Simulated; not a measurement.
## Si3N4 (P6_3/m): Nb_Si, q = +1

Aim: the structure, spin and electronic states of Nb_Si in Si3N4 (P6_3/m) with charge +1. The model is a cell of 126 host atoms with 1 Si taken out and 1 Nb put in.

Main program and level: unnamed code; plane-wave PAW DFT, PBEsol; relaxation and single points of a defect supercell at fixed charge in a uniform background.

### 1. Set-up

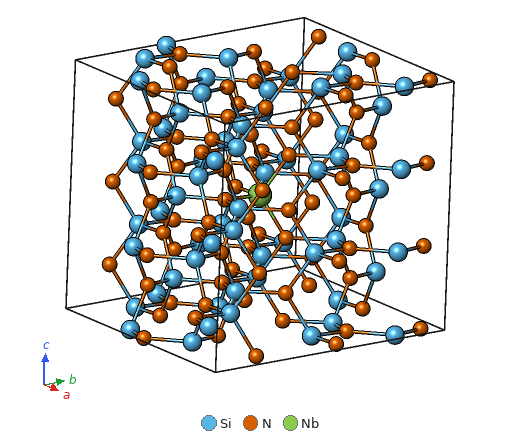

The cell as given, slightly off an axis (silicon blue, nitrogen orange, niobium green). Some periodic images of atoms are drawn too.

The cell holds 126 atoms: 53 Si, 72 N and 1 Nb. Cell: a = 13.206 Å, b = 13.206 Å, c = 8.731 Å, α = 90.0°, β = 90.0°, γ = 120.0°. It derives from Si3N4 (space group P6_3/m). Nearest the centre at fractional (0.353, 0.473, 0.583): Nb44 at 0.00 Å, N62 at 1.73 Å, N113 at 1.74 Å, N71 at 1.74 Å, N67 at 1.74 Å, Si86 at 2.91 Å, Si2 at 2.91 Å, Si56 at 3.00 Å. The cell carries charge +1.

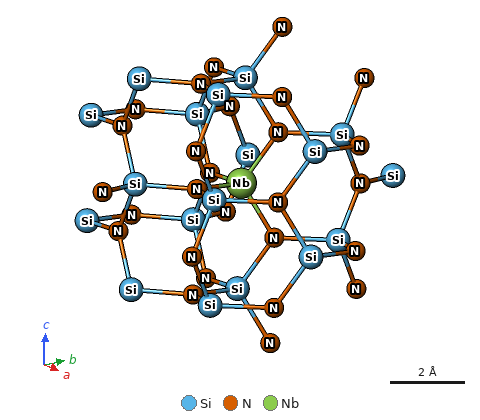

The atoms within 5 Å of the centre.

Known beforehand: the electronic dielectric constant, (4.29, 4.29, 4.37), and the static one, (8.29, 8.29, 8.25), from a response run on this crystal (DFPT, PBEsol) at that run's own cell.

The cell's shortest repeat is 8.7 Å.

### 2. Relaxation, PBEsol

Each atom starts 0.05 Å or so off its site in a random direction: a symmetric start keeps its symmetry, and would miss off-centre moves and Jahn–Teller distortions. Forces are taken at one point at (¼, ¼, ¼). The cell holds 1 electron fewer than the neutral one, with a uniform background that keeps it neutral on the whole.

File qp1.relax/input.yaml:

```yaml
crystal:
  lattice:
    - [11.43668588, 6.60297367, 0.0]
    - [-11.43668588, 6.60297367, 0.0]
    - [0.0, 0.0, 8.73076733]
  atoms:
    - { symbol: Si, position: [0.01950046, 0.80655545, 0.25] }
    - { symbol: Si, position: [0.3528338, 0.47322211, 0.25] }
    - { symbol: Si, position: [0.68616713, 0.13988878, 0.25] }
    - { symbol: Si, position: [0.21294502, 0.01950046, 0.08333333] }
    - { symbol: Si, position: [0.54627835, 0.68616713, 0.08333333] }
    - { symbol: Si, position: [0.87961168, 0.3528338, 0.08333333] }
    - { symbol: Si, position: [0.13988878, 0.45372165, 0.08333333] }
    - { symbol: Si, position: [0.47322211, 0.12038832, 0.08333333] }
    - { symbol: Si, position: [0.80655545, 0.78705498, 0.08333333] }
    - { symbol: Si, position: [0.19344455, 0.21294502, 0.25] }
    - { symbol: Si, position: [0.52677789, 0.87961168, 0.25] }
    - { symbol: Si, position: [0.86011122, 0.54627835, 0.25] }
    - { symbol: Si, position: [0.12038832, 0.6471662, 0.25] }
    - { symbol: Si, position: [0.45372165, 0.31383287, 0.25] }
    - { symbol: Si, position: [0.78705498, 0.98049954, 0.25] }
    - { symbol: Si, position: [0.31383287, 0.86011122, 0.08333333] }
    - { symbol: Si, position: [0.6471662, 0.52677789, 0.08333333] }
    - { symbol: Si, position: [0.98049954, 0.19344455, 0.08333333] }
    - { symbol: "N", position: [0.0, 0.66666667, 0.25] }
    - { symbol: "N", position: [0.33333333, 0.33333333, 0.25] }
    - { symbol: "N", position: [0.66666667, 0.0, 0.25] }
    - { symbol: "N", position: [0.0, 0.33333333, 0.08333333] }
    - { symbol: "N", position: [0.33333333, 0.0, 0.08333333] }
    - { symbol: "N", position: [0.66666667, 0.66666667, 0.08333333] }
    - { symbol: "N", position: [0.21345843, 0.45653274, 0.25] }
    - { symbol: "N", position: [0.54679176, 0.12319941, 0.25] }
    - { symbol: "N", position: [0.8801251, 0.78986608, 0.25] }
    - { symbol: "N", position: [0.09025902, 0.8801251, 0.08333333] }
    - { symbol: "N", position: [0.42359235, 0.54679176, 0.08333333] }
    - { symbol: "N", position: [0.75692569, 0.21345843, 0.08333333] }
    - { symbol: "N", position: [0.12319941, 0.57640765, 0.08333333] }
    - { symbol: "N", position: [0.45653274, 0.24307431, 0.08333333] }
    - { symbol: "N", position: [0.78986608, 0.90974098, 0.08333333] }
    - { symbol: "N", position: [0.21013392, 0.09025902, 0.25] }
    - { symbol: "N", position: [0.54346726, 0.75692569, 0.25] }
    - { symbol: "N", position: [0.87680059, 0.42359235, 0.25] }
    - { symbol: "N", position: [0.1198749, 0.21013392, 0.08333333] }
    - { symbol: "N", position: [0.45320824, 0.87680059, 0.08333333] }
    - { symbol: "N", position: [0.78654157, 0.54346726, 0.08333333] }
    - { symbol: "N", position: [0.24307431, 0.78654157, 0.25] }
    - { symbol: "N", position: [0.57640765, 0.45320824, 0.25] }
    - { symbol: "N", position: [0.90974098, 0.1198749, 0.25] }
    - { symbol: Si, position: [0.01950046, 0.80655545, 0.58333333] }
    - { symbol: Nb, position: [0.3528338, 0.47322211, 0.58333333] }
    - { symbol: Si, position: [0.68616713, 0.13988878, 0.58333333] }
    - { symbol: Si, position: [0.21294502, 0.01950046, 0.41666667] }
    - { symbol: Si, position: [0.54627835, 0.68616713, 0.41666667] }
    - { symbol: Si, position: [0.87961168, 0.3528338, 0.41666667] }
    - { symbol: Si, position: [0.13988878, 0.45372165, 0.41666667] }
    - { symbol: Si, position: [0.47322211, 0.12038832, 0.41666667] }
    - { symbol: Si, position: [0.80655545, 0.78705498, 0.41666667] }
    - { symbol: Si, position: [0.19344455, 0.21294502, 0.58333333] }
    - { symbol: Si, position: [0.52677789, 0.87961168, 0.58333333] }
    - { symbol: Si, position: [0.86011122, 0.54627835, 0.58333333] }
    - { symbol: Si, position: [0.12038832, 0.6471662, 0.58333333] }
    - { symbol: Si, position: [0.45372165, 0.31383287, 0.58333333] }
    - { symbol: Si, position: [0.78705498, 0.98049954, 0.58333333] }
    - { symbol: Si, position: [0.31383287, 0.86011122, 0.41666667] }
    - { symbol: Si, position: [0.6471662, 0.52677789, 0.41666667] }
    - { symbol: Si, position: [0.98049954, 0.19344455, 0.41666667] }
    - { symbol: "N", position: [0.0, 0.66666667, 0.58333333] }
    - { symbol: "N", position: [0.33333333, 0.33333333, 0.58333333] }
    - { symbol: "N", position: [0.66666667, 0.0, 0.58333333] }
    - { symbol: "N", position: [0.0, 0.33333333, 0.41666667] }
    - { symbol: "N", position: [0.33333333, 0.0, 0.41666667] }
    - { symbol: "N", position: [0.66666667, 0.66666667, 0.41666667] }
    - { symbol: "N", position: [0.21345843, 0.45653274, 0.58333333] }
    - { symbol: "N", position: [0.54679176, 0.12319941, 0.58333333] }
    - { symbol: "N", position: [0.8801251, 0.78986608, 0.58333333] }
    - { symbol: "N", position: [0.09025902, 0.8801251, 0.41666667] }
    - { symbol: "N", position: [0.42359235, 0.54679176, 0.41666667] }
    - { symbol: "N", position: [0.75692569, 0.21345843, 0.41666667] }
    - { symbol: "N", position: [0.12319941, 0.57640765, 0.41666667] }
    - { symbol: "N", position: [0.45653274, 0.24307431, 0.41666667] }
    - { symbol: "N", position: [0.78986608, 0.90974098, 0.41666667] }
    - { symbol: "N", position: [0.21013392, 0.09025902, 0.58333333] }
    - { symbol: "N", position: [0.54346726, 0.75692569, 0.58333333] }
    - { symbol: "N", position: [0.87680059, 0.42359235, 0.58333333] }
    - { symbol: "N", position: [0.1198749, 0.21013392, 0.41666667] }
    - { symbol: "N", position: [0.45320824, 0.87680059, 0.41666667] }
    - { symbol: "N", position: [0.78654157, 0.54346726, 0.41666667] }
    - { symbol: "N", position: [0.24307431, 0.78654157, 0.58333333] }
    - { symbol: "N", position: [0.57640765, 0.45320824, 0.58333333] }
    - { symbol: "N", position: [0.90974098, 0.1198749, 0.58333333] }
    - { symbol: Si, position: [0.01950046, 0.80655545, 0.91666667] }
    - { symbol: Si, position: [0.3528338, 0.47322211, 0.91666667] }
    - { symbol: Si, position: [0.68616713, 0.13988878, 0.91666667] }
    - { symbol: Si, position: [0.21294502, 0.01950046, 0.75] }
    - { symbol: Si, position: [0.54627835, 0.68616713, 0.75] }
    - { symbol: Si, position: [0.87961168, 0.3528338, 0.75] }
    - { symbol: Si, position: [0.13988878, 0.45372165, 0.75] }
    - { symbol: Si, position: [0.47322211, 0.12038832, 0.75] }
    - { symbol: Si, position: [0.80655545, 0.78705498, 0.75] }
    - { symbol: Si, position: [0.19344455, 0.21294502, 0.91666667] }
    - { symbol: Si, position: [0.52677789, 0.87961168, 0.91666667] }
    - { symbol: Si, position: [0.86011122, 0.54627835, 0.91666667] }
    - { symbol: Si, position: [0.12038832, 0.6471662, 0.91666667] }
    - { symbol: Si, position: [0.45372165, 0.31383287, 0.91666667] }
    - { symbol: Si, position: [0.78705498, 0.98049954, 0.91666667] }
    - { symbol: Si, position: [0.31383287, 0.86011122, 0.75] }
    - { symbol: Si, position: [0.6471662, 0.52677789, 0.75] }
    - { symbol: Si, position: [0.98049954, 0.19344455, 0.75] }
    - { symbol: "N", position: [0.0, 0.66666667, 0.91666667] }
    - { symbol: "N", position: [0.33333333, 0.33333333, 0.91666667] }
    - { symbol: "N", position: [0.66666667, 0.0, 0.91666667] }
    - { symbol: "N", position: [0.0, 0.33333333, 0.75] }
    - { symbol: "N", position: [0.33333333, 0.0, 0.75] }
    - { symbol: "N", position: [0.66666667, 0.66666667, 0.75] }
    - { symbol: "N", position: [0.21345843, 0.45653274, 0.91666667] }
    - { symbol: "N", position: [0.54679176, 0.12319941, 0.91666667] }
    - { symbol: "N", position: [0.8801251, 0.78986608, 0.91666667] }
    - { symbol: "N", position: [0.09025902, 0.8801251, 0.75] }
    - { symbol: "N", position: [0.42359235, 0.54679176, 0.75] }
    - { symbol: "N", position: [0.75692569, 0.21345843, 0.75] }
    - { symbol: "N", position: [0.12319941, 0.57640765, 0.75] }
    - { symbol: "N", position: [0.45653274, 0.24307431, 0.75] }
    - { symbol: "N", position: [0.78986608, 0.90974098, 0.75] }
    - { symbol: "N", position: [0.21013392, 0.09025902, 0.91666667] }
    - { symbol: "N", position: [0.54346726, 0.75692569, 0.91666667] }
    - { symbol: "N", position: [0.87680059, 0.42359235, 0.91666667] }
    - { symbol: "N", position: [0.1198749, 0.21013392, 0.75] }
    - { symbol: "N", position: [0.45320824, 0.87680059, 0.75] }
    - { symbol: "N", position: [0.78654157, 0.54346726, 0.75] }
    - { symbol: "N", position: [0.24307431, 0.78654157, 0.91666667] }
    - { symbol: "N", position: [0.57640765, 0.45320824, 0.91666667] }
    - { symbol: "N", position: [0.90974098, 0.1198749, 0.91666667] }
  host:
    repeats: [1, 1, 3]
    atoms:
      - { symbol: Si, position: [0.01950046, 0.80655545, 0.75] }
      - { symbol: Si, position: [0.3528338, 0.47322211, 0.75] }
      # ... 40 more atoms of the perfect host
total_charge: 1
basis:
  ecutwfc: 420
  xc_grid: 2
hamiltonian:
  xc: pbesol
  pseudopotentials: { kind: paw, paw: { folder: soft_1 }, xc_functional: pbe }
kpoints:
  mp_grid: { grid: [1, 1, 1], shift: [0.25, 0.25, 0.25] }
scf:
  occupations: { method: fixed }
  max_iter: 100
output:
  forces: true
  charged_corrections:
    epsilon: [4.29, 4.29, 4.37]
    static_epsilon: [8.29, 8.29, 8.25]
    defect_position: [0.352834, 0.473222, 0.583333]
relax:
  f_tol: 0.02
  max_steps: 80
  random_displacement: { amplitude: 0.05, seed: 4686 }
checkpoint:
  write: "../qp1.relax.run"
  compress: false
  write_wavefunctions: true
  write_every: 100000
```

The run is started by

```
$ dft run input.yaml --threads 4 --pin off --max-ram 15073MiB --backend cpu --events-out ev --progress --plain --runs-dir out
```

Numbers of over 12 decimals in the logs are rounded to 6 here.

Log:

```text
[... repeated set-up lines and file paths are left out, and long positions are rounded to six places ...]
Engine: dft, aarch64-unknown-linux-gnu
Pseudopotentials: kind: paw
Pseudopotential: Si, paw, valence charge 4, recommended cutoff 420 eV (normal), soft_1/Si.paw
Pseudopotential: N, paw, valence charge 5, recommended cutoff 420 eV (normal), soft_1/N.paw
Pseudopotential: Nb, paw, valence charge 13, recommended cutoff 420 eV (normal), soft_1/Nb.paw
Functional definition: PBEsol
  exchange = pbesol_x
  correlation = pbesol_c
Crystal: 126 atoms, lattice volume = 1318.628 Å³
Basis set: ecut = 420 eV, 25805 PW (Γ), exchange–correlation on 180×180×120 points (8 copies of the dense FFT grid, shifted against one another)
Bands: 418, of which v1, the nominal top of the filled ones, is band 292 counted from 1 (291 counted from 0)
Symmetry: 1 space group operations
k-points: 1
Non-local potential: Si, projectors of the file, l = 0: 2, l = 1: 2, l = 2: 1
Non-local potential: N, projectors of the file, l = 0: 2, l = 1: 2, l = 2: 1
Non-local potential: Nb, projectors of the file, l = 0: 3, l = 1: 2, l = 2: 2, l = 3: 1
PAW form: soft (Blöchl's): semilocal exchange-correlation on the pseudo side does not see the compensation charge
PAW frozen core: Si, regenerated for the run's functional, and the local potential with it (the file was generated under x = pbe(κ = 0.804, μ = 0.219515), c = pbe(β = 0.066725))
PAW frozen core: N, regenerated for the run's functional, and the local potential with it (the file was generated under x = pbe(κ = 0.804, μ = 0.219515), c = pbe(β = 0.066725))
PAW frozen core: Nb, regenerated for the run's functional, and the local potential with it (the file was generated under x = pbe(κ = 0.804, μ = 0.219515), c = pbe(β = 0.066725))
PAW one-centre angular grid: Si, 110 points (default); XC on 64 Gauss nodes
PAW one-centre angular grid: N, 110 points (default); XC on 64 Gauss nodes
PAW one-centre angular grid: Nb, 590 points (default); XC on 64 Gauss nodes
Initial density: superposition of atomic densities (chi_scale 0.1, normalization cell, long waves kept (reshape's long-wave potential 0.34 eV rms))
Initial wavefunctions: pseudopotential atomic-orbital guess
Functional: x = pbesol(κ = 0.804, μ = 0.123457), c = pbesol(β = 0.046)
SCF iter   1: F=—  HF=-64938.164031 eV  |F-HF|=—  |Δ(HF+E_count)|=         —  Δρ=1.51e-1  dr2=3.15e2  ethr=3.10e-3  ⟨swp⟩=5.0  Hψ=1651  notcnv=0  defer=124
preconditioner: auto → Resta (q_TF=auto, 2.382 Å⁻¹)  ε∞=3.6  [insulator: Δε(μ)=2.673 eV  Ē_g=15.238 eV  n_scr=282 (ndim 8)  ℏωp=24.5 eV  f_vac=0.010  ε∞_Penn≈3.6]
SCF iter   2: F=—  HF=-64842.055290 eV  |F-HF|=—  |Δ(HF+E_count)|=    9.61e1  Δρ=4.91e-2  dr2=1.99e1  ethr=3.10e-3  ⟨swp⟩=4.0  Hψ=943  notcnv=0  defer=124
SCF iter   3: F=—  HF=-64838.193051 eV  |F-HF|=—  |Δ(HF+E_count)|=    3.86e0  Δρ=2.37e-2  dr2=4.27e0  ethr=3.10e-3  ⟨swp⟩=4.0  Hψ=584  notcnv=0  defer=123
SCF iter   4: F=—  HF=-64837.622494 eV  |F-HF|=—  |Δ(HF+E_count)|=   5.71e-1  Δρ=5.22e-3  dr2=5.17e-1  ethr=7.32e-4  ⟨swp⟩=3.0  Hψ=720  notcnv=0  defer=124
SCF iter   5: F=—  HF=-64837.551256 eV  |F-HF|=—  |Δ(HF+E_count)|=   7.12e-2  Δρ=1.59e-3  dr2=3.99e-2  ethr=8.86e-5  ⟨swp⟩=4.0  Hψ=595  notcnv=0  defer=124
SCF iter   6: F=—  HF=-64837.571010 eV  |F-HF|=—  |Δ(HF+E_count)|=   1.98e-2  Δρ=7.25e-4  dr2=9.51e-3  ethr=6.83e-6  ⟨swp⟩=3.0  Hψ=556  notcnv=0  defer=124
SCF iter   7: F=—  HF=-64837.577564 eV  |F-HF|=—  |Δ(HF+E_count)|=   6.55e-3  Δρ=1.90e-4  dr2=7.75e-4  ethr=1.63e-6  ⟨swp⟩=2.0  Hψ=664  notcnv=0  defer=124
SCF iter   8: F=—  HF=-64837.578768 eV  |F-HF|=—  |Δ(HF+E_count)|=   1.20e-3  Δρ=1.39e-4  dr2=2.88e-4  ethr=1.33e-7  ⟨swp⟩=2.0  Hψ=584  notcnv=0  defer=124
SCF iter   9: F=—  HF=-64837.578875 eV  |F-HF|=—  |Δ(HF+E_count)|=   1.07e-4  Δρ=3.42e-5  dr2=1.64e-5  ethr=4.94e-8  ⟨swp⟩=2.0  Hψ=584  notcnv=0  defer=124
SCF iter  10: F=-64837.578891 eV  HF=-64837.578890 eV  |F-HF|=4.40e-7  |Δ(HF+E_count)|=   1.57e-5  Δρ=1.09e-5  dr2=1.52e-6  ethr=1.71e-9  ⟨swp⟩=4.0  Hψ=1220  notcnv=0
SCF 1 converged in 10 iterations: F = -64837.578891 eV  dr2 = 1.52e-6
  greatest PAW one-centre occupation: 0.998 electrons in one spin orbital (limit 2), on the Nb atom at site 43 (counted from 0), in its partial waves of l = 0
relax step   1: F+E_penalty+E_count = -64837.57889087 eV  Δ(F+E_penalty+E_count) = +0.000e0 eV  max|allowed force component| = 1.218e1 eV/Å  Δτ_max = 0.0000 Å  (10 SCF iters, dr2 threshold 1.00e-5 eV, accepted)
[...]
relax step   2: F+E_penalty+E_count = -64843.60771147 eV  Δ(F+E_penalty+E_count) = -6.029e0 eV  max|allowed force component| = 3.567e0 eV/Å  Δτ_max = 0.1422 Å  (6 SCF iters, dr2 threshold 1.00e-4 eV, accepted)
relax step   3: F+E_penalty+E_count = -64845.70793460 eV  Δ(F+E_penalty+E_count) = -2.100e0 eV  max|allowed force component| = 7.714e-1 eV/Å  Δτ_max = 0.1046 Å  (6 SCF iters, dr2 threshold 1.00e-4 eV, accepted)
relax step   4: F+E_penalty+E_count = -64845.76531865 eV  Δ(F+E_penalty+E_count) = -5.738e-2 eV  max|allowed force component| = 1.322e-1 eV/Å  Δτ_max = 0.0659 Å  (5 SCF iters, dr2 threshold 3.72e-5 eV, accepted)
relax step   5: F+E_penalty+E_count = -64845.77164959 eV  Δ(F+E_penalty+E_count) = -6.331e-3 eV  max|allowed force component| = 2.333e-2 eV/Å  Δτ_max = 0.0066 Å  (6 SCF iters, dr2 threshold 1.09e-6 eV, accepted)
[...]
relax step   6: F+E_penalty+E_count = -64845.77188825 eV  Δ(F+E_penalty+E_count) = -2.387e-4 eV  max|allowed force component| = 1.233e-2 eV/Å  Δτ_max = 0.0054 Å  (6 SCF iters, accepted)
NSCF: frozen V_eff on 1 k-points
the band table was solved once a step of the walk had ended and its energy, with any forces and stress, was formed, with the checks that follow a solve (2203 applications of the Hamiltonian). They found nothing against the state; [...]
SCF converged after 6 iterations
Free energy (F): -64845.771888 eV
Harris-Foulkes:  -64845.771888 eV  (|F-HF|=5.01e-9)
Internal energy: -64845.771888 eV  (E = F + TS)
E sigma→0 (E₀):  -64845.771888 eV
Fermi energy:    8.050610 eV
--- Per-component energies (eV) ---
  E_band       = 339.972276
  E_kinetic    = 12277.835268
  E_local      = -19533.564730  (includes V_loc(G=0)·N_el)
  E_nonlocal   = 3744.991281
  E_hartree    = 6920.518141
  E_xc         = -7476.159001
  E_vxc        = -8275.249342  (∫ρ·V_xc dr)
  E_paw        = -38323.282254  (= ΣΔE_a)
  E_vpaw       = -1715.140708  (= ΣTr[D̂ρ^β])
  E_aug_tail   = 0.064655  (compensation charges beyond the density's cutoff)
  E_ewald      = -22460.059790
  E_core_change = 3.884541  (= ΣΔE_core)
  E_smearing   = -0.000000  (= −TS)
  E_closure    = -0.000000  (closes the sum)
  E_deformation_potential = 16.443875  (in the stress; not in F)
  Σ components = -64845.771888   (vs F -64845.771888, Δ=0.00e0)
--- Forces (eV/Å), atoms counted from 1 ---
  atom   1  Si     0.00054309     0.00009675    -0.00037872
  atom   2  Si    -0.00033332     0.00140083    -0.00392405
  [... 41 atoms left out ...]
  atom  44  Nb     0.00685653    -0.00793602     0.00086572
  [... 2 atoms left out ...]
  atom  47  Si     0.00062821    -0.00132706     0.00278266
  [... 4 atoms left out ...]
  atom  52  Si     0.00150456    -0.00024765     0.00011400
  [... 3 atoms left out ...]
  atom  56  Si    -0.00184356     0.00150463    -0.00015852
  [... 5 atoms left out ...]
  atom  62  N     -0.00490768     0.00229394    -0.00028139
  [... 4 atoms left out ...]
  atom  67  N     -0.00104628    -0.01232582    -0.00023699
  [... 3 atoms left out ...]
  atom  71  N     -0.00019213     0.00635839    -0.00785791
  [... 14 atoms left out ...]
  atom  86  Si    -0.00044381     0.00150259     0.00360281
  [... 26 atoms left out ...]
  atom 113  N     -0.00023802     0.00613327     0.00738358
  [... 13 atoms left out ...]
  max |Σ_I F_I| component: 5.25e-5 eV/Å
--- Charged-cell corrections in eV (Makov–Payne, q = +1.000 e, ε = [8.290, 8.290, 8.250]) ---
  F (periodic)     = -64845.771888  (uncorrected; the corrections below are reported, never added to it)
  E_corr1          = +0.218289  (monopole, q²α_M/2ε̄L, of the cell on which ε is isotropic)
  F Makov-Payne    = -64845.553599  (F + E_corr1; no measured alignment; for a localised charge, not one spread in a band: unchecked)
  no potential alignment in this run, which stands beside a crystal: run the host's input off dft write-host-input, and read the two finished runs by dft place-levels (neither reads a slab, a wire or a sheet, whose cell leaves a vacuum)
--- Band table (eV) ---
  k-point 0: bands = ["-46.8885", "-23.3012", "-23.2931", "-23.1359", [... 410 left out ...] "17.2390", "17.2818", "17.2968", "17.3315"]
--- Relaxed structure (6 steps of the walk, 6 accepted, 0 SCFs on fresh bases) ---
  F+E_penalty+E_count = -64845.77188825 eV   max|allowed force component| = 1.233e-2 eV/Å
  atoms:
    - { symbol: Si, position: [0.019150, 0.805497, 0.249738] }
    - { symbol: Si, position: [0.351980, 0.473136, 0.243823] }
    [... 41 atoms left out ...]
    - { symbol: Nb, position: [0.363072, 0.476804, 0.583837] }
    [... 2 atoms left out ...]
    - { symbol: Si, position: [0.555040, 0.695477, 0.412547] }
    [... 4 atoms left out ...]
    - { symbol: Si, position: [0.186273, 0.202593, 0.583869] }
    [... 3 atoms left out ...]
    - { symbol: Si, position: [0.455419, 0.309073, 0.583861] }
    [... 5 atoms left out ...]
    - { symbol: N, position: [0.328903, 0.317933, 0.583906] }
    [... 4 atoms left out ...]
    - { symbol: N, position: [0.208347, 0.456893, 0.583887] }
    [... 3 atoms left out ...]
    - { symbol: N, position: [0.432823, 0.555446, 0.397711] }
    [... 14 atoms left out ...]
    - { symbol: Si, position: [0.351964, 0.473134, 0.923887] }
    [... 26 atoms left out ...]
    - { symbol: N, position: [0.432764, 0.555469, 0.769993] }
    [... 13 atoms left out ...]
```

Run time: 3.2 min. Hardware: 4 threads of Arm Neoverse V1, shared host; peak memory 3.1 GiB; 12 min of CPU time.

(Continued in part 2 of 2.)

[Logs are printed without paths, hosts, clocks, repeated set-up lines and the standing remarks that a program may print on its own settings, such as how far it seeks lower states.]

[Hosts, paths, dates, database ids (printed as entryN), source tags and the programs' standing remarks are cut or masked in the printed files.]

[A defect's name tells the site on which it was built; relaxed atoms can leave that site.]

[For some hosts the program warned that the k-mesh of the response run may be too coarse for force constants and the static dielectric constant; such warnings are not shown here.]
